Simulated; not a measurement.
# Counting the atoms in a cell of AlGaN₂

AlGaN₂ in the tetragonal space group P4̄m2, with a = 3.115 Å and c = 4.384 Å. The picture shows the structure after relaxing cell and atoms with LDA.

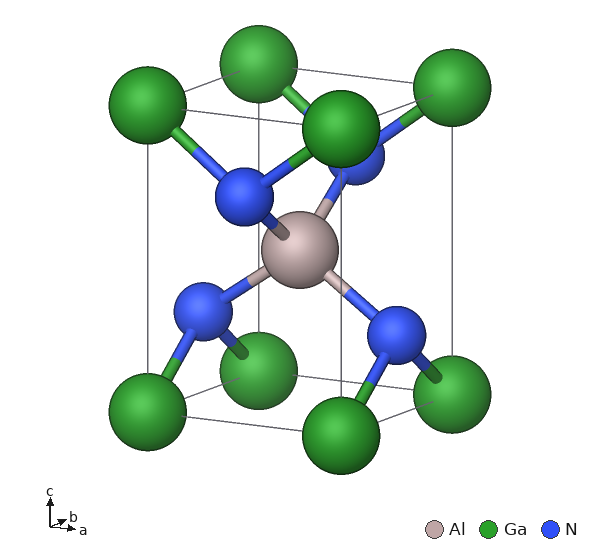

The picture shows more atoms than one cell owns: a corner is shared by eight cells, an edge by four and a face by two. That gives:

```
element        place  drawn  share of each  atoms
     Al       inside      1              1      1
     Ga  at a corner      8            1/8      1
      N    on a face      4            1/2      2
```

So the cell holds 1 Al, 1 Ga and 2 N, which is one formula unit of AlGaN₂.

Its volume is 42.55 Å³ and the atoms in it weigh 124.72 u, so the density is 124.72 × 1.6605 / 42.55 = 4.87 g/cm³.

Whether AlGaN₂ takes this structure at room conditions isn't tested here.

Run time: 4.2 s on 2 threads of Arm Neoverse V2, shared host (cell relaxation, LDA, AlGaN2, 4 atoms, k-mesh 8×8×6, cutoff 420 eV).
